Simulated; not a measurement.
# Au: scans of the energy surface, part 2 of 2

The task, for Au: compute the harmonic modes and trace the energy along mode 4.

DFT r2SCAN, scalar-relativistic, plane waves, PAW. Earlier steps stand in the parts before.

### Step 8. At x = 0.050 Å

input.yaml

```yaml
crystal:
  lattice:
    - [0.0, -3.314538, 0.0]
    - [-3.314538, 0.0, 0.0]
    - [0.0, 0.0, -3.314538]
  atoms:
    - { symbol: Au, position: [0.4849149414, 0.5, 0.5] }
    - { symbol: Au, position: [0.0150850586, 0.0, 0.0] }
basis:
  ecutwfc: 500
kpoints:
  mp_grid: { grid: [14, 14, 14] }
hamiltonian:
  xc: r2scan
scf:
  occupations: { method: gaussian, width: 0.15 }
output:
  forces: true
  stress: true
  eigenvalues: true
  write_density: true
  write_potential: true
  elf: true
  volumetric_format: npy
```

Run with:

```console
$ dft run input.yaml --threads 2 --pin off --max-ram 5120MiB --backend cpu --events-out ev --progress --plain --runs-dir out
```

The program printed (excerpt; [...] marks lines left out):

```text
[...]
SCF converged after 7 iterations
Free energy (F): -26326.938964 eV
[...]
E sigma→0 (E₀):  -26326.936116 eV
Entropy (-TS):   -0.005697 eV (-2.848 meV/atom)
Fermi energy:    18.797582 eV
[...]
--- Forces (eV/Å), atoms counted from 1 ---
  atom   1  Au     0.00000000    -0.47322480     0.00000000
  atom   2  Au     0.00000000     0.47322480     0.00000000
[...]
--- Stress (GPa, compression-positive) ---
       -3.813523      -0.000000       0.000000
       -0.000000      -4.381816       0.000000
        0.000000       0.000000      -3.813523
  P = ⅓ Tr σ = -4.0030 GPa (-40.030 kbar)
--- Band table (eV; the first three rows and the last of 288) ---
  k-point 0: bands = ["-88.7030", "-88.6830", "-39.6293", "-39.6293", "-39.6241", "-39.4802", "-39.4796", "-39.4796", "9.3618", "12.1646", "12.1979", "13.9000", "13.9443", "13.9443", "15.6774", "15.7303", "16.7775", "16.7775", "16.8244", "25.3170", "25.3170", "25.3856", "28.0878"]
[...]
```

It took 22 s on 2 threads of Arm Neoverse V1, shared host; peak memory 0.55 GiB.

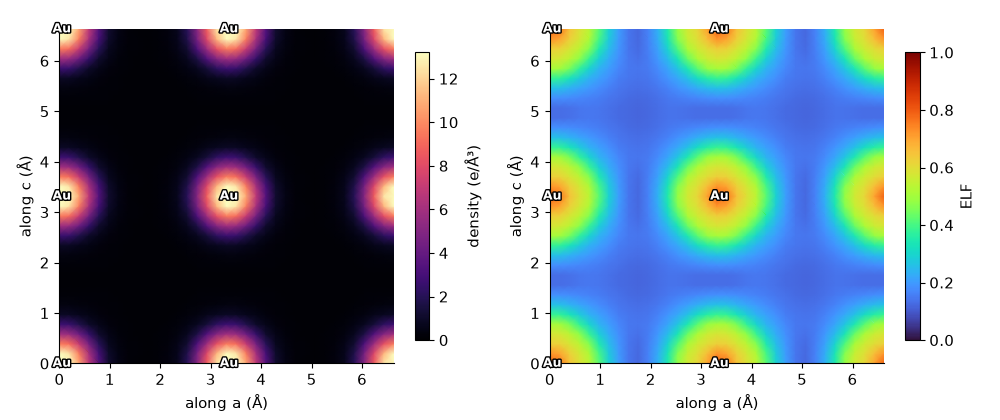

Density (left) and ELF (right) in a lattice plane of the grid's cell (edges 3.31 and 3.31 Å, at 0.000 of the third edge), which holds Au. Only atoms in the plane are labelled; the density scale stops at 13.20 e/Å³. Both are smooth fields of the valence electrons: close to the nuclei they are not physical.

### Step 9. At x = 0.175 Å

input.yaml

```yaml
crystal:
  lattice:
    - [0.0, -3.314538, 0.0]
    - [-3.314538, 0.0, 0.0]
    - [0.0, 0.0, -3.314538]
  atoms:
    - { symbol: Au, position: [0.4472022949, 0.5, 0.5] }
    - { symbol: Au, position: [0.0527977051, 0.0, 0.0] }
basis:
  ecutwfc: 500
kpoints:
  mp_grid: { grid: [14, 14, 14] }
hamiltonian:
  xc: r2scan
scf:
  occupations: { method: gaussian, width: 0.15 }
output:
  forces: true
  stress: true
  eigenvalues: true
```

Run with:

```console
$ dft run input.yaml --threads 2 --pin off --max-ram 5120MiB --backend cpu --events-out ev --progress --plain --runs-dir out
```

The program printed (excerpt; [...] marks lines left out):

```text
Warning: RAYON_NUM_THREADS=2 ignored (pool sized by the plan → 2); use --threads N
[...]
Pseudopotentials: kind: paw
Pseudopotential: Au, paw, valence charge 19, recommended cutoff 500 eV (meta_gga), Au.paw
Functional definition: r2SCAN
[...]
Crystal: 2 atoms, lattice volume = 36.414 Å³
Basis set: ecut = 500 eV, 925 PW (Γ), exchange–correlation on 100×100×100 points (64 copies of the dense FFT grid, shifted against one another)
Bands: 23, of which v1, the nominal top of the filled ones, is band 19 counted from 1 (18 counted from 0)
Symmetry: 16 space group operations
Space group: P4/nmm (ITA 129), of the structure as read, at distance tolerance 3.3e-5 Å
k-points: 288 of 2744
[...]
SCF iter   1: F=—  HF=-26326.696964 eV  |F-HF|=—  |Δ(HF+E_count)|=         —  Δρ=1.52e-2  dr2=9.16e-2  dr2_τ=9.23e-3  ethr=1.77e-3  ⟨swp⟩=4.8  Hψ=25322  notcnv=0
[...]
SCF iter   7: F=-26326.679548 eV  HF=-26326.679548 eV  |F-HF|=1.02e-8  |Δ(HF+E_count)|=   1.22e-7  Δρ=9.42e-6  dr2=3.78e-8  dr2_τ=1.41e-9  ethr=2.63e-10  ⟨swp⟩=3.7  Hψ=27895  notcnv=0
[...]
SCF converged after 7 iterations
Free energy (F): -26326.679548 eV
[...]
E sigma→0 (E₀):  -26326.676268 eV
Entropy (-TS):   -0.006560 eV (-3.280 meV/atom)
Fermi energy:    18.792831 eV
[...]
--- Forces (eV/Å), atoms counted from 1 ---
  atom   1  Au     0.00000000    -1.57761164     0.00000000
  atom   2  Au     0.00000000     1.57761164     0.00000000
[...]
--- Stress (GPa, compression-positive) ---
        5.193367      -0.000000       0.000000
        0.000000      -1.910993       0.000000
        0.000000       0.000000       5.193367
  P = ⅓ Tr σ = 2.8252 GPa (28.252 kbar)
--- Band table (eV; the first three rows and the last of 288) ---
  k-point 0: bands = ["-88.7055", "-88.6761", "-39.6735", "-39.6735", "-39.6091", "-39.4732", "-39.4649", "-39.4649", "9.3415", "11.9168", "12.3282", "13.5256", "14.0682", "14.0682", "15.2972", "15.9213", "16.5100", "16.5100", "17.0865", "25.3843", "25.3843", "26.1917", "27.9426"]
[...]
```

Run time: 18 s. Hardware: 2 threads of Arm Neoverse V1, shared host; peak memory 0.54 GiB.

### Step 10. Point x = 0.125 Å

Edit input.yaml of step 9 so:

```diff
@@ -6,4 +6,4 @@
   atoms:
-    - { symbol: Au, position: [0.4472022949, 0.5, 0.5] }
-    - { symbol: Au, position: [0.0527977051, 0.0, 0.0] }
+    - { symbol: Au, position: [0.4622873535, 0.5, 0.5] }
+    - { symbol: Au, position: [0.0377126465, 0.0, 0.0] }
 basis:
```

Run with:

```console
$ dft run input.yaml --threads 2 --pin off --max-ram 5120MiB --backend cpu --events-out ev --progress --plain --runs-dir out
```

The program printed (excerpt; [...] marks lines left out):

```text
Warning: RAYON_NUM_THREADS=2 ignored (pool sized by the plan → 2); use --threads N
[...]
Pseudopotentials: kind: paw
Pseudopotential: Au, paw, valence charge 19, recommended cutoff 500 eV (meta_gga), Au.paw
Functional definition: r2SCAN
[...]
Crystal: 2 atoms, lattice volume = 36.414 Å³
Basis set: ecut = 500 eV, 925 PW (Γ), exchange–correlation on 100×100×100 points (64 copies of the dense FFT grid, shifted against one another)
Bands: 23, of which v1, the nominal top of the filled ones, is band 19 counted from 1 (18 counted from 0)
Symmetry: 16 space group operations
Space group: P4/nmm (ITA 129), of the structure as read, at distance tolerance 3.3e-5 Å
k-points: 288 of 2744
[...]
SCF iter   1: F=—  HF=-26326.832523 eV  |F-HF|=—  |Δ(HF+E_count)|=         —  Δρ=1.50e-2  dr2=8.82e-2  dr2_τ=7.93e-3  ethr=1.77e-3  ⟨swp⟩=4.8  Hψ=25177  notcnv=0
[...]
SCF iter   7: F=-26326.816230 eV  HF=-26326.816230 eV  |F-HF|=3.85e-9  |Δ(HF+E_count)|=   1.05e-7  Δρ=7.45e-6  dr2=2.35e-8  dr2_τ=9.51e-10  ethr=2.63e-10  ⟨swp⟩=6.3  Hψ=28235  notcnv=0
[...]
SCF converged after 7 iterations
Free energy (F): -26326.816230 eV
[...]
E sigma→0 (E₀):  -26326.812860 eV
Entropy (-TS):   -0.006740 eV (-3.370 meV/atom)
Fermi energy:    18.796324 eV
[...]
--- Forces (eV/Å), atoms counted from 1 ---
  atom   1  Au     0.00000000    -1.15354686     0.00000000
  atom   2  Au     0.00000000     1.15354686     0.00000000
[...]
--- Stress (GPa, compression-positive) ---
        0.435697      -0.000000       0.000000
        0.000000      -3.218953       0.000000
        0.000000       0.000000       0.435697
  P = ⅓ Tr σ = -0.7825 GPa (-7.825 kbar)
--- Band table (eV; the first three rows and the last of 288) ---
  k-point 0: bands = ["-88.7039", "-88.6796", "-39.6496", "-39.6496", "-39.6174", "-39.4766", "-39.4726", "-39.4726", "9.3531", "12.0475", "12.2562", "13.7233", "14.0000", "14.0000", "15.4947", "15.8197", "16.6523", "16.6523", "16.9465", "25.3496", "25.3496", "25.7705", "28.0211"]
[...]
```

It took 17 s on 2 threads of Arm Neoverse V1, shared host; peak memory 0.54 GiB.

### Step 11. Point x = 0.075 Å

Edit input.yaml of step 10 so:

```diff
@@ -6,4 +6,4 @@
   atoms:
-    - { symbol: Au, position: [0.4622873535, 0.5, 0.5] }
-    - { symbol: Au, position: [0.0377126465, 0.0, 0.0] }
+    - { symbol: Au, position: [0.4773724121, 0.5, 0.5] }
+    - { symbol: Au, position: [0.0226275879, 0.0, 0.0] }
 basis:
```

Run with:

```console
$ dft run input.yaml --threads 2 --pin off --max-ram 5120MiB --backend cpu --events-out ev --progress --plain --runs-dir out
```

The program printed (excerpt; [...] marks lines left out):

```text
Warning: RAYON_NUM_THREADS=2 ignored (pool sized by the plan → 2); use --threads N
[...]
Pseudopotentials: kind: paw
Pseudopotential: Au, paw, valence charge 19, recommended cutoff 500 eV (meta_gga), Au.paw
Functional definition: r2SCAN
[...]
Crystal: 2 atoms, lattice volume = 36.414 Å³
Basis set: ecut = 500 eV, 925 PW (Γ), exchange–correlation on 100×100×100 points (64 copies of the dense FFT grid, shifted against one another)
Bands: 23, of which v1, the nominal top of the filled ones, is band 19 counted from 1 (18 counted from 0)
Symmetry: 16 space group operations
Space group: P4/nmm (ITA 129), of the structure as read, at distance tolerance 3.3e-5 Å
k-points: 288 of 2744
[...]
SCF iter   1: F=—  HF=-26326.925039 eV  |F-HF|=—  |Δ(HF+E_count)|=         —  Δρ=1.49e-2  dr2=8.64e-2  dr2_τ=7.20e-3  ethr=1.77e-3  ⟨swp⟩=4.8  Hψ=24949  notcnv=0
[...]
SCF iter   7: F=-26326.909458 eV  HF=-26326.909458 eV  |F-HF|=2.63e-9  |Δ(HF+E_count)|=   3.42e-8  Δρ=4.53e-6  dr2=7.92e-9  dr2_τ=6.20e-10  ethr=2.63e-10  ⟨swp⟩=5.9  Hψ=27517  notcnv=0
[...]
SCF converged after 7 iterations
Free energy (F): -26326.909458 eV
[...]
E sigma→0 (E₀):  -26326.906459 eV
Entropy (-TS):   -0.005997 eV (-2.998 meV/atom)
Fermi energy:    18.796770 eV
[...]
--- Forces (eV/Å), atoms counted from 1 ---
  atom   1  Au     0.00000000    -0.70630088     0.00000000
  atom   2  Au     0.00000000     0.70630088     0.00000000
[...]
--- Stress (GPa, compression-positive) ---
       -2.801244      -0.000000       0.000000
        0.000000      -4.093986       0.000000
        0.000000       0.000000      -2.801244
  P = ⅓ Tr σ = -3.2322 GPa (-32.322 kbar)
--- Band table (eV; the first three rows and the last of 288) ---
  k-point 0: bands = ["-88.7032", "-88.6822", "-39.6342", "-39.6342", "-39.6226", "-39.4793", "-39.4780", "-39.4780", "9.3598", "12.1364", "12.2114", "13.8576", "13.9572", "13.9572", "15.6329", "15.7516", "16.7476", "16.7476", "16.8534", "25.3250", "25.3250", "25.4787", "28.0721"]
[...]
```

It took 17 s on 2 threads of Arm Neoverse V1, shared host; peak memory 0.54 GiB.

### Step 12. Point x = 0.025 Å

Edit input.yaml of step 11 so:

```diff
@@ -6,4 +6,4 @@
   atoms:
-    - { symbol: Au, position: [0.4773724121, 0.5, 0.5] }
-    - { symbol: Au, position: [0.0226275879, 0.0, 0.0] }
+    - { symbol: Au, position: [0.4924574707, 0.5, 0.5] }
+    - { symbol: Au, position: [0.0075425293, 0.0, 0.0] }
 basis:
```

Run with:

```console
$ dft run input.yaml --threads 2 --pin off --max-ram 5120MiB --backend cpu --events-out ev --progress --plain --runs-dir out
```

The program printed (excerpt; [...] marks lines left out):

```text
[...]
SCF converged after 7 iterations
Free energy (F): -26326.956728 eV
[...]
E sigma→0 (E₀):  -26326.953926 eV
Entropy (-TS):   -0.005604 eV (-2.802 meV/atom)
Fermi energy:    18.798179 eV
[...]
--- Forces (eV/Å), atoms counted from 1 ---
  atom   1  Au     0.00000000    -0.23706557     0.00000000
  atom   2  Au     0.00000000     0.23706557     0.00000000
[...]
--- Stress (GPa, compression-positive) ---
       -4.419501       0.000000       0.000000
       -0.000000      -4.560469       0.000000
        0.000000       0.000000      -4.419501
  P = ⅓ Tr σ = -4.4665 GPa (-44.665 kbar)
--- Band table (eV; the first three rows and the last of 288) ---
  k-point 0: bands = ["-88.7028", "-88.6835", "-39.6264", "-39.6264", "-39.6251", "-39.4807", "-39.4806", "-39.4806", "9.3629", "12.1816", "12.1900", "13.9256", "13.9367", "13.9367", "15.7043", "15.7176", "16.7954", "16.7954", "16.8071", "25.3122", "25.3122", "25.3294", "28.0971"]
[...]
```

Wall time 18 s (2 threads of Arm Neoverse V1, shared host); peak memory 0.54 GiB.

### Step 13. Results of the scan

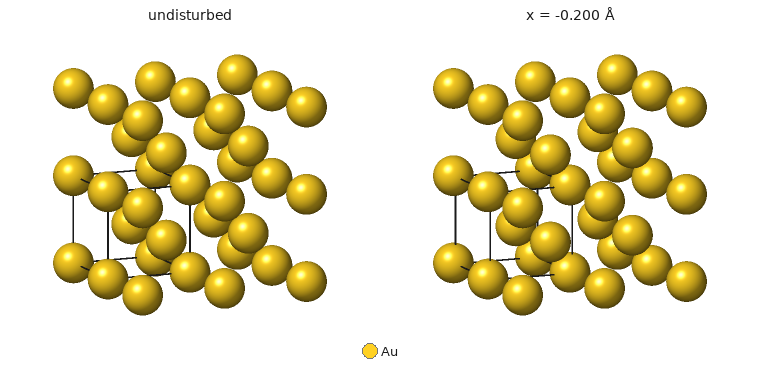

The undisturbed cell and the costliest point of the scan, at one scale, with neighbouring cells.

Collected from the runs (energy zero: the undisturbed cell):

| x (Å) | ΔE (meV/cell) | force along the mode (eV/Å) | pressure (GPa) |
| --- | --- | --- | --- |
| -0.200 | 367.2 | 3.567 | 5.0 |
| -0.100 | 94.2 | 1.867 | -2.2 |
| 0.000 | 0.0 | 0.000 | -4.6 |
| 0.025 | 5.9 | -0.474 | -4.5 |
| 0.050 | 23.7 | -0.946 | -4.0 |
| 0.075 | 53.2 | -1.413 | -3.2 |
| 0.125 | 146.4 | -2.307 | -0.8 |
| 0.150 | 209.5 | -2.735 | 0.9 |
| 0.175 | 283.1 | -3.155 | 2.8 |

Not run, since symmetry makes them alike: 0.200 repeats -0.200, -0.150 repeats 0.150, 0.100 repeats -0.100, -0.050 repeats 0.050. Energy, pressure and gap are the same there.

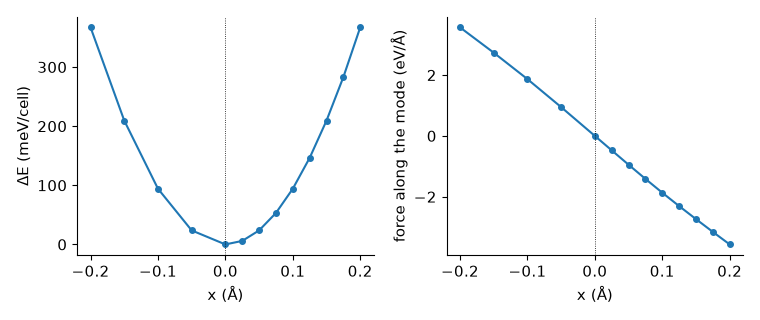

ΔE and force along the mode along the scan; points alike by symmetry are filled in.

### Step 14. Summary of results

The summary covers parts 1 to 2.

| quantity | value |
| --- | --- |
| modes | 6 from 0 to 114 cm⁻¹ |
| harmonic wavenumber of the mode (freezing in a mode) | 114 cm⁻¹ |
| the same from the force at an amplitude of 0.025 Å (freezing in a mode) | 114 cm⁻¹ |

Normal modes: the cell is stable against its own zone-centre modes, which says nothing of other wave vectors. Freezing in a mode: the force at the smallest amplitude gives 114 cm⁻¹ against 114 cm⁻¹ from the phonon run, so the curve is close to a parabola there. The undisturbed cell stays the lowest of the sampled points. Spin-orbit coupling is left out for Au.
